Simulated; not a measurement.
**Geometry relaxation of SiH5SeF**

- system: SiH5SeF
- method: RKS PBE0-D4/def2-SVP

The input holds or restrains some coordinates. Figures and captions count atoms from 1; the log counts them from 0 in places.

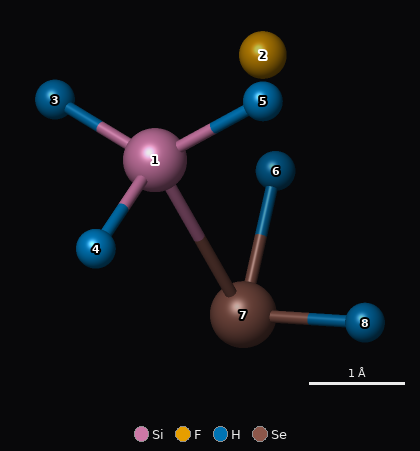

**Figure 1.** The structure as given in the input (ball-and-stick view, seen at a tilt; atoms are numbered from 1 in the order of the input). Bond lengths as drawn: H–Se 1.44 to 1.63 Å, H–Si 1.45 to 1.47 Å and Se–Si 2.44 Å.

## Summary

| quantity | value |
| --- | --- |
| outcome | converged under the restraints of the input |
| total energy | −75998.5100 eV |
| mean-field energy | −75998.3821 eV |
| dispersion energy | −0.1279 eV |
| SCF solution under orbital rotations | stable |
| largest force (length of the vector) at the end, held atoms and coordinates included | 2.996 eV/Å |
| dipole moment | 2.57 D |
| hardware | 4 threads of AMD EPYC, 180 GiB of memory available, shared host |
| wall time | 16 s (CPU time 42 s) |
| peak memory | 0.2 GiB |

## Input file
```yaml
crystal:
  periodic: [false, false, false]
  atoms:
    - {symbol: Si, position_ang: [-0.820100, 0.060800, -0.480100]}
    - {symbol: F, position_ang: [1.425500, -0.183700, -1.056400]}
    - {symbol: H, position_ang: [-0.796700, -1.130500, -1.305800]}
    - {symbol: H, position_ang: [-2.151300, 0.166100, 0.145000]}
    - {symbol: H, position_ang: [-0.383900, 1.401200, -0.822400]}
    - {symbol: H, position_ang: [1.448100, -0.500200, 0.181500]}
    - {symbol: Se, position_ang: [0.466800, -0.583200, 1.484400]}
    - {symbol: H, position_ang: [0.811600, 0.769500, 1.853800]}
basis:
  gaussian: {orbitals: def2-SVP}
hamiltonian: {xc: pbe0, dispersion: d4}
relax: {f_tol: 0.04, max_steps: 150, escape_saddle: false, constraints: [{distance: [0, 6]}, {distance: [1, 5]}, {distance: [0, 1]}, {distance: [5, 6]}]}
```

Launch command:
```bash
dft run in.yaml --threads 4 --pin off --events-out ev --progress --plain --max-ram 9574MiB
```

## The program's output
```
Functional definition: PBE0
  name "PBE0"
  cite "Adamo & Barone, J. Chem. Phys. 110, 6158 (1999) doi:10.1063/1.478522"
  cite "Perdew, Burke & Ernzerhof, Phys. Rev. Lett. 77, 3865 (1996) doi:10.1103/PhysRevLett.77.3865"
  parent pbe
  parameter a = 0.25
  parameter kappa = 0.804
  parameter beta = 0.06672455060314922
  exchange = (1 - a)*pbe_x(kappa = kappa, mu = beta*pi^2/3) + a*exact_x
  correlation = pbe_c(beta = beta)
917 factors; integrals over basis functions are off by at most 4.3e-4 eV
mean field evaluation 1: about -75996.0838 eV, gradient 3.5e1 eV
mean field evaluation 2: about -75989.0830 eV, gradient 7.4e1 eV
mean field evaluation 4: about -75998.2863 eV, gradient 8.0e-1 eV
mean field evaluation 8: about -75998.2990 eV, gradient 2.5e-2 eV
mean field -75998.29902758 eV, -2792.8859757663 hartree, gradient 2.6e-5 eV, S^2 0.000000; 0 other end points of the search recorded, 0 dependent functions left out
the calculation of the forces begins
reference -75998.29904984 eV, -2792.8859765842 hartree; 31, 31 occupied and 58, 58 virtual orbitals, 917 factors
relax step   1: F+E_penalty+E_count = -75998.42760104 eV  Δ(F+E_penalty+E_count) = +0.000e0 eV  max|allowed force component| = 7.878e-1 eV/Å  Δτ_max = 0.0000 Å  (23 SCF iters, accepted)
  distance Si 0 - Se 6 held at 2.435181 Å   reaction = +6.9440e-1 eV/Å
  distance F 1 - H 5 held at 1.277920 Å   reaction = +1.9647e0 eV/Å
  distance Si 0 - F 1 held at 2.331227 Å   reaction = +1.6204e-1 eV/Å
  distance H 5 - Se 6 held at 1.633214 Å   reaction = -1.1443e0 eV/Å
these checks for a lower state are left out or cut short: starts, cluster_reference, orbital_swaps, neighbouring_geometries, increment
917 factors; integrals over basis functions are off by at most 5.3e-4 eV
mean field evaluation 16: about -75998.3600 eV, gradient 8.1e-2 eV
mean field -75998.36803764 eV, -2792.8885118392 hartree, gradient 1.7e-5 eV, S^2 0.000000; 0 other end points of the search recorded, 0 dependent functions left out
the calculation of the forces begins
reference -75998.36806011 eV, -2792.8885126652 hartree; 31, 31 occupied and 58, 58 virtual orbitals, 917 factors
relax step   2: F+E_penalty+E_count = -75998.49573293 eV  Δ(F+E_penalty+E_count) = -6.813e-2 eV  max|allowed force component| = 2.193e-1 eV/Å  Δτ_max = 0.1138 Å  (28 SCF iters, accepted)
  distance Si 0 - Se 6 held at 2.435181 Å   reaction = +2.2880e-1 eV/Å
  distance F 1 - H 5 held at 1.277920 Å   reaction = +2.1649e0 eV/Å
  distance Si 0 - F 1 held at 2.331227 Å   reaction = +1.8701e-1 eV/Å
  distance H 5 - Se 6 held at 1.633214 Å   reaction = -1.0378e0 eV/Å
these checks for a lower state are left out or cut short: starts, cluster_reference, orbital_swaps, neighbouring_geometries, increment
917 factors; integrals over basis functions are off by at most 5.0e-4 eV
mean field -75998.38009129 eV, -2792.8889548028 hartree, gradient 1.1e-5 eV, S^2 0.000000; 0 other end points of the search recorded, 0 dependent functions left out
the calculation of the forces begins
reference -75998.38011383 eV, -2792.8889556310 hartree; 31, 31 occupied and 58, 58 virtual orbitals, 917 factors
relax step   3: F+E_penalty+E_count = -75998.50792938 eV  Δ(F+E_penalty+E_count) = -1.220e-2 eV  max|allowed force component| = 7.784e-2 eV/Å  Δτ_max = 0.0414 Å  (28 SCF iters, accepted)
  distance Si 0 - Se 6 held at 2.435181 Å   reaction = +2.5653e-1 eV/Å
  distance F 1 - H 5 held at 1.277920 Å   reaction = +2.1093e0 eV/Å
  distance Si 0 - F 1 held at 2.331227 Å   reaction = +1.5677e-1 eV/Å
  distance H 5 - Se 6 held at 1.633214 Å   reaction = -1.0316e0 eV/Å
these checks for a lower state are left out or cut short: starts, cluster_reference, orbital_swaps, neighbouring_geometries, increment
917 factors; integrals over basis functions are off by at most 4.9e-4 eV
mean field evaluation 32: about -75998.3821 eV, gradient 2.5e-5 eV
mean field -75998.38211290 eV, -2792.8890290957 hartree, gradient 1.1e-5 eV, S^2 0.000000; 0 other end points of the search recorded, 0 dependent functions left out
the calculation of the forces begins
reference -75998.38213545 eV, -2792.8890299240 hartree; 31, 31 occupied and 58, 58 virtual orbitals, 917 factors
relax step   4: F+E_penalty+E_count = -75998.50997687 eV  Δ(F+E_penalty+E_count) = -2.047e-3 eV  max|allowed force component| = 3.977e-2 eV/Å  Δτ_max = 0.0287 Å  (27 SCF iters, accepted)
```

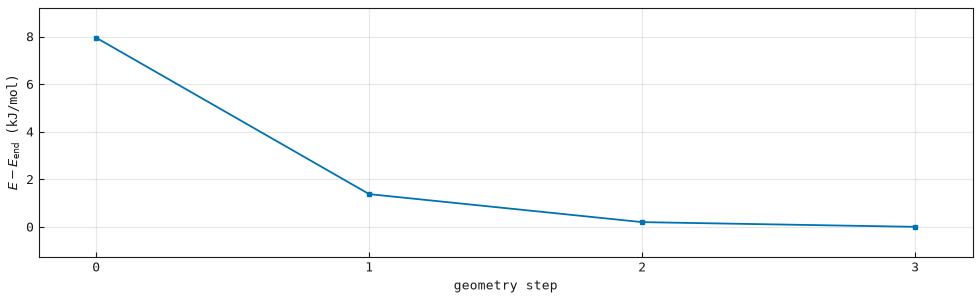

**Figure 2.** Progress of the restrained relaxation, step by step (the first geometry is step 0 here and step 1 in the log).

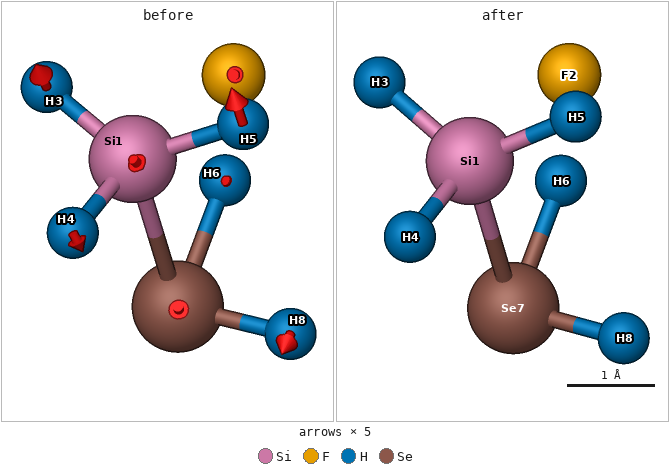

**Figure 3.** Before (left) and after (right) the restrained relaxation, at one scale (ball-and-stick view, seen at a tilt). The red arrows give the displacements, magnified 5 times. The largest move after the best rigid fit is that of H5, 0.10 Å. Largest moves by element: H 0.10 Å, Se 0.06 Å, Si 0.06 Å, F 0.04 Å. Among the contacts that change: Si1–H3 1.450 → 1.481 Å, Si1–H4 1.474 → 1.503 Å, Se7–H8 1.444 → 1.472 Å. Among the angles that change: H5–Si1–Se7 106.0° → 112.4°, H3–Si1–H5 128.3° → 122.1°, H3–Si1–Se7 103.5° → 108.6°. Over 3 geometry steps the energy falls by 7.95 kJ/mol. The largest force component goes from 0.79 to 0.04 eV/Å. (Atoms are counted from 1 in the order of the input.)

```
  distance Si 0 - Se 6 held at 2.435181 Å   reaction = +2.7734e-1 eV/Å
  distance F 1 - H 5 held at 1.277920 Å   reaction = +2.1042e0 eV/Å
  distance Si 0 - F 1 held at 2.331227 Å   reaction = +1.5983e-1 eV/Å
  distance H 5 - Se 6 held at 1.633214 Å   reaction = -1.0280e0 eV/Å
917 factors; integrals over basis functions are off by at most 4.9e-4 eV
mean field -75998.38211291 eV, -2792.8890290957 hartree, gradient 1.1e-5 eV, S^2 0.000000; 1 other end points of the search recorded, 0 dependent functions left out
the calculation of the forces begins
reference -75998.38213545 eV, -2792.8890299241 hartree; 31, 31 occupied and 58, 58 virtual orbitals, 917 factors
Total energy: -75998.50999941 eV, -2792.8937288380 hartree
Atom 0 at    -0.775544     0.052430    -0.447756 Å, force     0.286048    -0.133286     0.181427 eV/Å
Atom 1 at     1.461513    -0.202829    -1.051941 Å, force    -0.158044    -0.485926     2.083361 eV/Å
Atom 2 at    -0.861323    -1.101848    -1.372306 Å, force    -0.003079     0.001436     0.006362 eV/Å
Atom 3 at    -2.128474     0.172574     0.195539 Å, force     0.002769     0.009547    -0.004817 eV/Å
Atom 4 at    -0.423558     1.411002    -0.916672 Å, force     0.006965     0.035572    -0.009116 eV/Å
Atom 5 at     1.465674    -0.501613     0.190553 Å, force     0.614492     0.569021    -2.876300 eV/Å
Atom 6 at     0.509769    -0.615050     1.509934 Å, force    -0.732603     0.013150     0.604697 eV/Å
Atom 7 at     0.751943     0.785334     1.892648 Å, force    -0.016549    -0.009515     0.014386 eV/Å
Dipole moment:    -0.212794     0.092740     0.483020 e Å
```

## Trajectory as extended XYZ (Å, eV, eV/Å), 4 frames, from step=1 to step=4
```
8
Properties=species:S:1:pos:R:3:forces:R:3 step=1 energy=-75998.42760
Si   -0.8201    0.0608   -0.4801    0.8726  -0.1978   0.9795
F     1.4255   -0.1837   -1.0564    0.0932  -0.5030   1.8921
H    -0.7967   -1.1305   -1.3058   -0.1401  -0.3972  -0.4996
H    -2.1513    0.1661    0.1450   -0.5074   0.0527   0.0747
H    -0.3839    1.4012   -0.8224    0.0056   0.5546  -0.3649
H     1.4481   -0.5002    0.1815    0.4375   0.5291  -2.8547
Se    0.4668   -0.5832    1.4844   -0.8025  -0.6623   0.6167
H     0.8116    0.7695    1.8538    0.0412   0.6241   0.1562
8
Properties=species:S:1:pos:R:3:forces:R:3 step=2 energy=-75998.49573
Si   -0.7653    0.0601   -0.4286    0.2082  -0.1050  -0.0438
F     1.4658   -0.1999   -1.0526   -0.2494  -0.5244   2.1757
H    -0.8416   -1.0971   -1.3442    0.0484  -0.0630  -0.0581
H    -2.1434    0.1671    0.1430   -0.0652   0.0108   0.2193
H    -0.4561    1.4299   -0.9056    0.1160  -0.0244   0.0325
H     1.4413   -0.5274    0.1824    0.7490   0.6328  -2.9071
Se    0.5183   -0.6173    1.5268   -0.8396   0.0332   0.5364
H     0.7811    0.7847    1.8788    0.0326   0.0400   0.0450
8
Properties=species:S:1:pos:R:3:forces:R:3 step=3 energy=-75998.50793
Si   -0.7789    0.0510   -0.4493    0.2821  -0.0081   0.1879
F     1.4606   -0.1943   -1.0483   -0.1882  -0.5364   2.0829
H    -0.8485   -1.1073   -1.3713   -0.0072   0.0187   0.0119
H    -2.1392    0.1653    0.1842    0.0336  -0.0004  -0.0228
H    -0.4250    1.4191   -0.9058   -0.0261  -0.0644   0.0031
H     1.4500   -0.5146    0.1888    0.6634   0.6043  -2.8676
Se    0.5011   -0.6079    1.5148   -0.7259  -0.0056   0.6128
H     0.7799    0.7887    1.8870   -0.0317  -0.0080  -0.0081
8
Properties=species:S:1:pos:R:3:forces:R:3 step=4 energy=-75998.50998
Si   -0.7755    0.0524   -0.4478    0.2860  -0.1333   0.1814
F     1.4615   -0.2028   -1.0519   -0.1580  -0.4859   2.0834
H    -0.8613   -1.1018   -1.3723   -0.0031   0.0014   0.0064
H    -2.1285    0.1726    0.1955    0.0028   0.0095  -0.0048
H    -0.4236    1.4110   -0.9167    0.0070   0.0356  -0.0091
H     1.4657   -0.5016    0.1906    0.6145   0.5690  -2.8763
Se    0.5098   -0.6150    1.5099   -0.7326   0.0132   0.6047
H     0.7519    0.7853    1.8926   -0.0165  -0.0095   0.0144
```

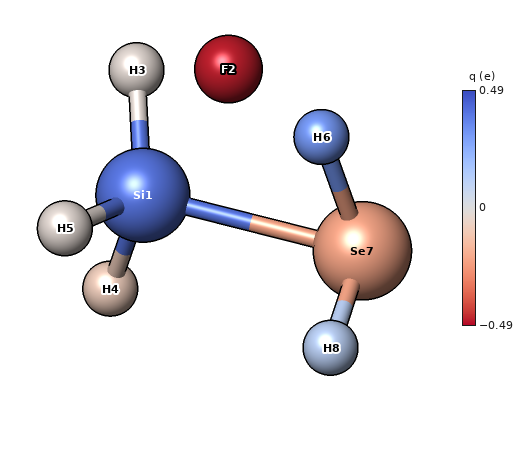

**Figure 4.** Mulliken charges, as the colour of each atom (ball-and-stick view, seen at a tilt; atoms are numbered from 1 in the order of the input). By element: Si +0.39, F −0.46, H −0.08 to +0.31 and Se −0.21 e.
